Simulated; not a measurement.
## BaH2: geometry relaxation

- system: BaH2 (P6₃/mmc, 6 atoms in the cell)
- method: DFT, PBE, plane waves, PAW, no spin polarisation

The structure derives from a Materials Project entry.

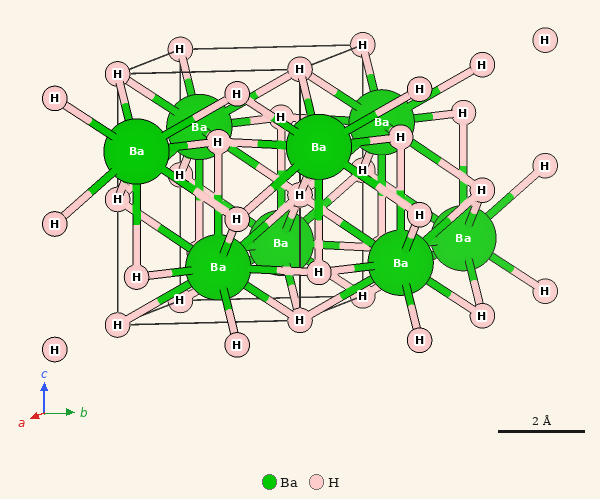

Fig. 1: The starting structure (ball-and-stick view of the cell of the calculation, repeated 2 × 2 × 1, seen slightly off an axis).

### Input file
```yaml
crystal:
  lattice:
    - [4.3564309037, 0.0, 0.0]
    - [-2.1782154519, 3.7727798325, 0.0]
    - [0.0, 0.0, 5.9611303725]
  atoms:
    - { symbol: Ba, position: [0.6666666667, 0.3333333333, 0.75] }
    - { symbol: Ba, position: [0.3333333333, 0.6666666667, 0.25] }
    - { symbol: H, position: [0.3333333333, 0.6666666667, 0.75] }
    - { symbol: H, position: [0.6666666667, 0.3333333333, 0.25] }
    - { symbol: H, position: [0.0, 0.0, 0.5] }
    - { symbol: H, position: [0.0, 0.0, 0.0] }
basis:
  ecutwfc: 420
kpoints:
  mp_grid: { grid: [3, 3, 2] }
hamiltonian:
  xc: pbe
scf:
  occupations: { method: fixed }
output:
  forces: true
  stress: true
  eigenvalues: true
  write_density: true
  write_potential: true
  elf: true
  volumetric_format: npy
relax:
  adjacent_minimum: "off"
  f_tol: 0.01
  max_steps: 30
  cell: { stress_tol: 0.1, fix: [volume] }
```

Hardware: 1 thread of Intel Xeon (Sapphire Rapids), 64 GiB of memory available, shared host.

Command:
```bash
dft run input.yaml --threads 1 --pin off --max-ram 2560MiB --backend cpu --events-out ev --progress --plain --runs-dir out
```

### Output
```
Engine: dft, x86_64-unknown-linux-gnu
Pseudopotentials: kind: paw
Pseudopotential: Ba, paw, valence charge 10, recommended cutoff 420 eV (normal), Ba.paw
Pseudopotential: H, paw, valence charge 1, recommended cutoff 420 eV (normal), H.paw
Functional definition: PBE
  parameter kappa = 0.804
  parameter beta = 0.06672455060314922
  exchange = pbe_x(kappa = kappa, mu = beta*pi^2/3)
  correlation = pbe_c(beta = beta)
Crystal: 6 atoms, lattice volume = 97.976 Å³
Basis set: ecut = 420 eV, 1945 PW (Γ), exchange–correlation on 60×60×80 points (8 copies of the dense FFT grid, shifted against one another)
Bands: 18, of which v1, the nominal top of the filled ones, is band 12 counted from 1 (11 counted from 0)
Symmetry: 24 space group operations
Space group: P63/mmc (ITA 194), of the structure as read, at distance tolerance 4.6e-5 Å
k-points: 6 of 18
Non-local potential: Ba, projectors of the file, l = 0: 3, l = 1: 2, l = 2: 2, l = 3: 2
Non-local potential: H, projectors of the file, l = 0: 2, l = 1: 1
PAW form: soft (Blöchl's): semilocal exchange-correlation on the pseudo side does not see the compensation charge
PAW one-centre angular grid: Ba, 194 points (default); XC on 64 Gauss nodes
PAW one-centre angular grid: H, 110 points (default); XC on 64 Gauss nodes
Initial density: superposition of atomic densities (neutral atoms: chi_scale 0, normalization atom), corrected by the library's trained network
Initial wavefunctions: pseudopotential atomic-orbital guess
Functional: x = pbe(κ = 0.804, μ = 0.2195149727645171), c = pbe(β = 0.06672455060314922)
SCF iter   1: F=—  HF=-11965.390793 eV  |F-HF|=—  |Δ(HF+E_count)|=         —  Δρ=2.08e-3  dr2=4.78e-3  ethr=1.77e-3  ⟨swp⟩=4.5  Hψ=516  notcnv=0  defer=20
preconditioner: auto → Resta (q_TF=auto, 2.158 Å⁻¹)  ε∞=2.9  [insulator: Δε(μ)=1.813 eV  Ē_g=12.047 eV  n_scr=22 (ndim 8)  ℏωp=16.8 eV  f_vac=0.000  ε∞_Penn≈2.9]
SCF iter   2: F=—  HF=-11965.390533 eV  |F-HF|=—  |Δ(HF+E_count)|=   2.60e-4  Δρ=9.55e-4  dr2=1.05e-3  ethr=1.99e-5  ⟨swp⟩=2.2  Hψ=221  notcnv=0  defer=22
SCF iter   3: F=—  HF=-11965.390876 eV  |F-HF|=—  |Δ(HF+E_count)|=   3.43e-4  Δρ=2.28e-4  dr2=4.33e-5  ethr=4.38e-6  ⟨swp⟩=3.0  Hψ=178  notcnv=0  defer=22
SCF iter   4: F=—  HF=-11965.390891 eV  |F-HF|=—  |Δ(HF+E_count)|=   1.53e-5  Δρ=5.11e-5  dr2=3.33e-6  ethr=1.80e-7  ⟨swp⟩=3.0  Hψ=174  notcnv=0  defer=22
iter 5 did not close the SCF: its close was put off for the readings that it lacked (scf_convergence_deferred on its scf_iter line)
SCF iter   5: F=-11965.390894 eV  HF=-11965.390894 eV  |F-HF|=5.96e-8  |Δ(HF+E_count)|=   3.10e-6  Δρ=9.85e-6  dr2=8.56e-8  ethr=1.39e-8  ⟨swp⟩=2.0  Hψ=154  notcnv=0  defer=22
SCF iter   6: F=-11965.390894 eV  HF=-11965.390894 eV  |F-HF|=1.47e-9  |Δ(HF+E_count)|=   7.68e-8  Δρ=1.42e-6  dr2=1.81e-9  ethr=3.57e-10  ⟨swp⟩=13.2  Hψ=1054  notcnv=0
SCF 1 converged in 6 iterations: F = -11965.390894 eV  dr2 = 1.81e-9
  greatest PAW one-centre occupation: 0.955 electrons in one spin orbital (limit 2), on the Ba atom at site 1 (counted from 0), in its partial waves of l = 0
relax step   1: F+E_penalty+E_count = -11965.39089425 eV  Δ(F+E_penalty+E_count) = +0.000e0 eV  max|allowed force component| = 5.407e-17 eV/Å  Δτ_max = 0.0000 Å  P = +2.210 GPa  Ω = 97.976 Å³  fix = [volume]  reactions: volume +2.210 GPa  (6 SCF iters, dr2 threshold 1.00e-7 eV, accepted)
Basis set: ecut = 420 eV, 1921 PW (Γ), exchange–correlation on 60×60×80 points (8 copies of the dense FFT grid, shifted against one another)
Initial density: handed on by an earlier stage of this run
Initial wavefunctions: those handed on with the density
iter 1 solved again at ethr=9.11e-7 eV; its pass at ethr=3.10e-3 eV (dr2=2.19e-4 eV) is discarded
SCF iter   1: F=—  HF=-11965.392167 eV  |F-HF|=—  |Δ(HF+E_count)|=         —  Δρ=4.65e-4  dr2=1.96e-4  ethr=9.11e-7  ⟨swp⟩=2.2  Hψ=602  notcnv=0  defer=22
preconditioner: auto → Resta (q_TF=auto, 2.158 Å⁻¹)  ε∞=2.9  [insulator: Δε(μ)=1.801 eV  Ē_g=12.047 eV  n_scr=22 (ndim 8)  ℏωp=16.8 eV  f_vac=0.000  ε∞_Penn≈2.9]
SCF iter   2: F=—  HF=-11965.392163 eV  |F-HF|=—  |Δ(HF+E_count)|=   3.77e-6  Δρ=2.61e-4  dr2=6.42e-5  ethr=8.17e-7  ⟨swp⟩=1.0  Hψ=97  notcnv=0  defer=22
SCF iter   3: F=—  HF=-11965.392176 eV  |F-HF|=—  |Δ(HF+E_count)|=   1.29e-5  Δρ=3.26e-5  dr2=7.59e-7  ethr=2.67e-7  ⟨swp⟩=2.5  Hψ=151  notcnv=0  defer=22
SCF iter   4: F=-11965.392177 eV  HF=-11965.392177 eV  |F-HF|=9.20e-9  |Δ(HF+E_count)|=   8.02e-7  Δρ=4.07e-6  dr2=1.31e-8  ethr=1.65e-9  ⟨swp⟩=14.7  Hψ=1073  notcnv=0
SCF 2 converged in 4 iterations: F = -11965.392177 eV  dr2 = 1.31e-8
relax step   2: F+E_penalty+E_count = -11965.39217708 eV  Δ(F+E_penalty+E_count) = -1.283e-3 eV  max|allowed force component| = 1.234e-17 eV/Å  Δτ_max = 0.0000 Å  P = +2.058 GPa  Ω = 97.976 Å³  energy of the carried Pulay correction = +1.314e-5 eV  fix = [volume]  reactions: volume +2.058 GPa  (4 SCF iters, dr2 threshold 3.96e-7 eV, accepted)
Initial wavefunctions: pseudopotential atomic-orbital guess (no wavefunctions were taken with the density)
iter 1 solved again at ethr=9.13e-8 eV; its pass at ethr=3.10e-3 eV (dr2=2.19e-5 eV) is discarded
SCF iter   1: F=—  HF=-11965.392264 eV  |F-HF|=—  |Δ(HF+E_count)|=         —  Δρ=3.08e-5  dr2=4.94e-8  ethr=9.13e-8  ⟨swp⟩=3.2  Hψ=795  notcnv=0  defer=22
preconditioner: auto → Resta (q_TF=auto, 2.158 Å⁻¹)  ε∞=2.9  [insulator: Δε(μ)=1.806 eV  Ē_g=12.051 eV  n_scr=22 (ndim 8)  ℏωp=16.8 eV  f_vac=0.000  ε∞_Penn≈2.9]
SCF iter   2: F=—  HF=-11965.392265 eV  |F-HF|=—  |Δ(HF+E_count)|=   7.58e-7  Δρ=1.57e-5  dr2=1.33e-8  ethr=2.06e-10  ⟨swp⟩=2.0  Hψ=169  notcnv=0  defer=19
SCF iter   3: F=-11965.392267 eV  HF=-11965.392267 eV  |F-HF|=5.29e-10  |Δ(HF+E_count)|=   2.40e-6  Δρ=5.40e-7  dr2=1.77e-10  ethr=1.00e-12  ⟨swp⟩=12.3  Hψ=938  notcnv=0
SCF 3 converged in 3 iterations: F = -11965.392267 eV  dr2 = 1.77e-10
relax step   3: F+E_penalty+E_count = -11965.39226737 eV  Δ(F+E_penalty+E_count) = -9.029e-5 eV  max|allowed force component| = 7.710e-18 eV/Å  Δτ_max = 0.0000 Å  P = +2.059 GPa  Ω = 97.976 Å³  fix = [volume]  reactions: volume +2.059 GPa  stress off target by 5.17e-2 GPa on what of the cell is left free  SCF on the basis re-selected at this cell (its energy is not comparable with the rows above)  (3 SCF iters)
```

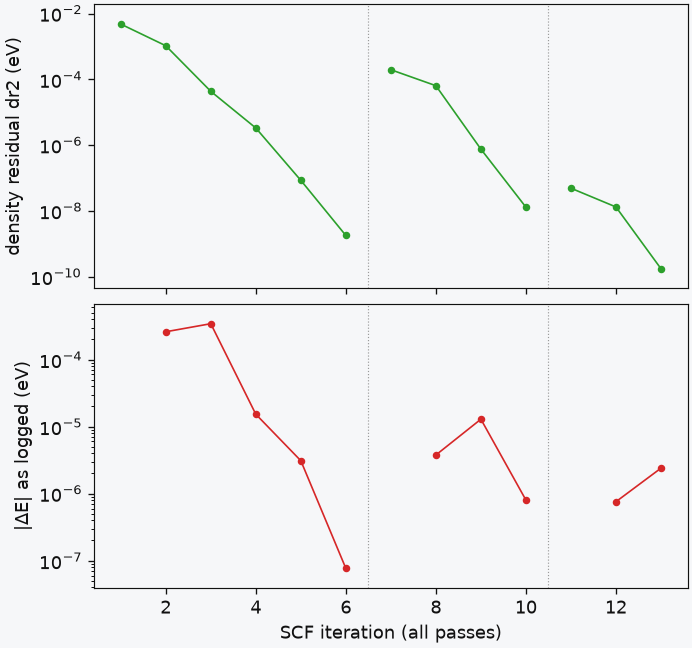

Fig. 2: Convergence of the self-consistent field: density residual dr2 and size of the energy change against the SCF iteration. The dotted lines part the SCF passes of the relaxation: geometry steps, rejected trials and re-solves on a re-selected basis. The passes take 6, 4 and 3 iterations.

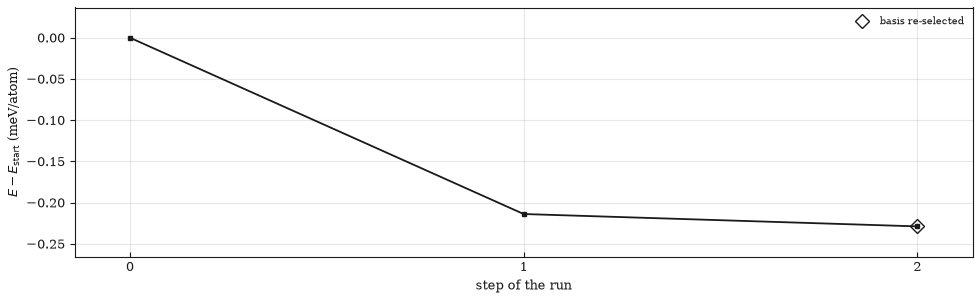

Fig. 3: Progress of the relaxation, step by step (the first geometry is step 0 here and step 1 in the log).

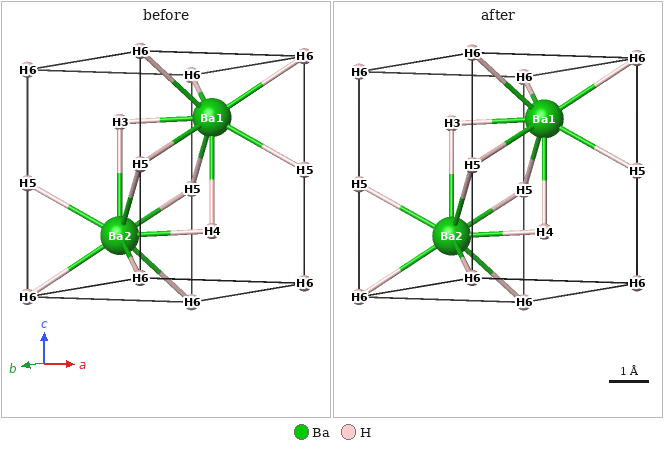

Fig. 4: Before (left) and after (right) the relaxation, at one scale (ball-and-stick view of the cell of the calculation, seen at an oblique angle). No atom moves by more than 0.005 Å relative to the cell. The drawn cell changes at constant volume: a = b 4.356 → 4.374 Å (+0.4 %), c 5.961 → 5.914 Å (−0.8 %). Among the contacts that change: Ba1–H4 2.981 → 2.957 Å, Ba1–H3 2.515 → 2.525 Å. The space group stays P6_3/mmc (No. 194). Over 1 geometry step the energy falls by 0.2 meV per atom. All forces vanish by symmetry, so only the cell relaxes. The pressure goes from 2.21 to 2.06 GPa. A last SCF at the same geometry on a re-selected plane-wave basis shifts the energy by next to nothing (0.0 meV per atom). (Atoms are counted from 1 in the order of the input.)

```
basis re-selected at this cell: Δ(F+E_penalty+E_count) = -9.029e-5 eV, ΔP = +0.001 GPa vs the last step (what re-selecting the basis moved, of the pressure what is left beyond the Pulay correction that the steps carried, after the strain that the cell walked since its last selection, with what the two solves' SCF thresholds leave and, on support functions, any second-order correction that the steps lacked; it is no measure of the basis error at this ecutwfc). This SCF's stress stands 5.17e-2 GPa from its target on what of the cell is left free (relax.cell.stress_tol is 1.00e-1 GPa) and its largest allowed force component is 7.71e-18 eV/Å (relax.f_tol is 1.00e-2 eV/Å): within both
SCF converged after 3 iterations
Free energy (F): -11965.392267 eV
Harris-Foulkes:  -11965.392267 eV  (|F-HF|=5.29e-10)
Internal energy: -11965.392267 eV  (E = F + TS)
E sigma→0 (E₀):  -11965.392267 eV
Fermi energy:    6.687342 eV
--- Per-component energies (eV) ---
  E_band       = -104.307565
  E_kinetic    = 392.816085
  E_local      = -561.429698  (includes V_loc(G=0)·N_el)
  E_nonlocal   = 119.346129
  E_hartree    = 169.668066
  E_xc         = -374.222452
  E_vxc        = -320.484376  (∫ρ·V_xc dr)
  E_paw        = -10453.525455  (= ΣΔE_a)
  E_vpaw       = -73.887130  (= ΣTr[D̂ρ^β])
  E_aug_tail   = -0.004651  (compensation charges beyond the density's cutoff)
  E_ewald      = -1258.040291
  E_smearing   = -0.000000  (= −TS)
  E_closure    = -0.000000  (closes the sum)
  Σ components = -11965.392267   (vs F -11965.392267, Δ=0.00e0)
--- Forces (eV/Å), atoms counted from 1 ---
  atom   1  Ba     0.00000000     0.00000000     0.00000000
  atom   2  Ba    -0.00000000     0.00000000     0.00000000
  atom   3  H      0.00000000     0.00000000     0.00000000
  atom   4  H     -0.00000000     0.00000000     0.00000000
  atom   5  H      0.00000000    -0.00000000     0.00000000
  atom   6  H      0.00000000    -0.00000000     0.00000000
  max |Σ_I F_I| component: 9.25e-18 eV/Å
--- Stress (GPa, compression-positive) ---
        2.032752      -0.000000       0.000000
       -0.000000       2.032752       0.000000
        0.000000       0.000000       2.110323
  P = ⅓ Tr σ = 2.0586 GPa (20.586 kbar)
--- Band table (eV; the first three rows and the last of 6) ---
  k-point 0: bands = ["-20.1055", "-19.8800", "-6.0631", "-5.1155", "-5.1155", "-4.8223", "-4.8223", "-4.7497", "2.4688", "3.7400", "6.3733", "6.6873", "9.6827", "9.6827", "10.7114", "10.7114", "10.7847", "10.7847"]
  k-point 1: bands = ["-19.9944", "-19.9944", "-5.4828", "-5.4828", "-4.9709", "-4.9709", "-4.9709", "-4.9709", "3.5695", "3.5695", "6.2463", "6.2463", "9.5482", "9.5482", "9.5482", "9.5482", "10.9592", "10.9592"]
  k-point 2: bands = ["-20.0264", "-19.8964", "-5.7493", "-5.5925", "-5.2817", "-5.2727", "-5.0016", "-4.8289", "3.9424", "4.4088", "5.1899", "5.4494", "9.6920", "10.3116", "10.5156", "11.3956", "12.2180", "12.3112"]
  k-point 5: bands = ["-19.9448", "-19.9448", "-5.9022", "-5.9022", "-5.3399", "-5.3399", "-4.8503", "-4.8503", "5.0261", "5.0261", "5.3293", "5.3293", "8.4938", "8.4938", "11.3320", "11.3320", "11.8878", "11.8878"]
--- Relaxed structure (2 steps of the walk, 2 accepted, 1 SCFs on fresh bases) ---
  F+E_penalty+E_count = -11965.39226737 eV   max|allowed force component| = 7.710e-18 eV/Å   (the final SCF, on the basis selected at the relaxed cell)
  cell:  # Å, volume = 97.9763 Å³
    - [4.373907379703683, 2.898340580089332e-11, 0.0]
    - [-2.1869536898769413, 3.7879149046091256, 0.0]
    - [0.0, 0.0, 5.9135887070447195]
  atoms:
    - { symbol: Ba, position: [0.6666666666666665, 0.3333333333333333, 0.7499999999999998] }
    - { symbol: Ba, position: [0.3333333333333332, 0.6666666666666666, 0.24999999999999994] }
    - { symbol: H, position: [0.3333333333333332, 0.6666666666666666, 0.7499999999999998] }
    - { symbol: H, position: [0.6666666666666665, 0.3333333333333333, 0.24999999999999994] }
    - { symbol: H, position: [1.2546580507454088e-35, 1.772501192299786e-35, 0.4999999999999999] }
    - { symbol: H, position: [1.9914729599132745e-35, 1.7725011922941483e-35, 5.384688876212616e-36] }
```

### Trajectory as extended XYZ (Å, eV, eV/Å), 3 frames, from step=1 to step=3
```
6
Lattice="4.3564 0.0000 0.0000 -2.1782 3.7728 0.0000 0.0000 0.0000 5.9611" Properties=species:S:1:pos:R:3:forces:R:3 step=1 energy=-11965.39089 pressure_GPa=2.21
Ba    2.1782    1.2576    4.4708    0.0000   0.0000   0.0000
Ba    0.0000    2.5152    1.4903    0.0000   0.0000   0.0000
H     0.0000    2.5152    4.4708    0.0000   0.0000   0.0000
H     2.1782    1.2576    1.4903    0.0000   0.0000   0.0000
H     0.0000    0.0000    2.9806    0.0000   0.0000   0.0000
H     0.0000    0.0000    0.0000    0.0000   0.0000   0.0000
6
Lattice="4.3739 0.0000 0.0000 -2.1870 3.7879 0.0000 0.0000 0.0000 5.9136" Properties=species:S:1:pos:R:3:forces:R:3 step=2 energy=-11965.39218 pressure_GPa=2.06
Ba    2.1870    1.2626    4.4352    0.0000   0.0000   0.0000
Ba    0.0000    2.5253    1.4784    0.0000   0.0000   0.0000
H     0.0000    2.5253    4.4352    0.0000   0.0000   0.0000
H     2.1870    1.2626    1.4784    0.0000   0.0000   0.0000
H     0.0000    0.0000    2.9568    0.0000   0.0000   0.0000
H     0.0000    0.0000    0.0000    0.0000   0.0000   0.0000
6
Lattice="4.3739 0.0000 0.0000 -2.1870 3.7879 0.0000 0.0000 0.0000 5.9136" Properties=species:S:1:pos:R:3:forces:R:3 step=3 energy=-11965.39227 pressure_GPa=2.06
Ba    2.1870    1.2626    4.4352    0.0000   0.0000   0.0000
Ba    0.0000    2.5253    1.4784    0.0000   0.0000   0.0000
H     0.0000    2.5253    4.4352    0.0000   0.0000   0.0000
H     2.1870    1.2626    1.4784    0.0000   0.0000   0.0000
H     0.0000    0.0000    2.9568    0.0000   0.0000   0.0000
H     0.0000    0.0000    0.0000    0.0000   0.0000   0.0000
```

### Results in brief

```csv
quantity,value
outcome,converged
space group (tolerance 0.01 Å),P6₃/mmc (194)
electrons treated,24
free energy,−11965.3923 eV
Fermi energy,6.687 eV
gap on the k-point mesh,1.81 eV
pressure,2.06 GPa
final volume,97.98 Å³
largest force (length of the vector) at the end,under 0.001 eV/Å
final cell,"a = 4.374 Å, b = 4.374 Å, c = 5.914 Å, α = 90.00°, β = 90.00°, γ = 120.00°"
wall time,2.6 s
peak memory,0.35 GiB
```

Settings chosen away from the usual ones: volume x 0.94, shape and atoms relaxed. These settings are looser than, or depart from, a standard set-up, so the numbers are not reference values for this system.
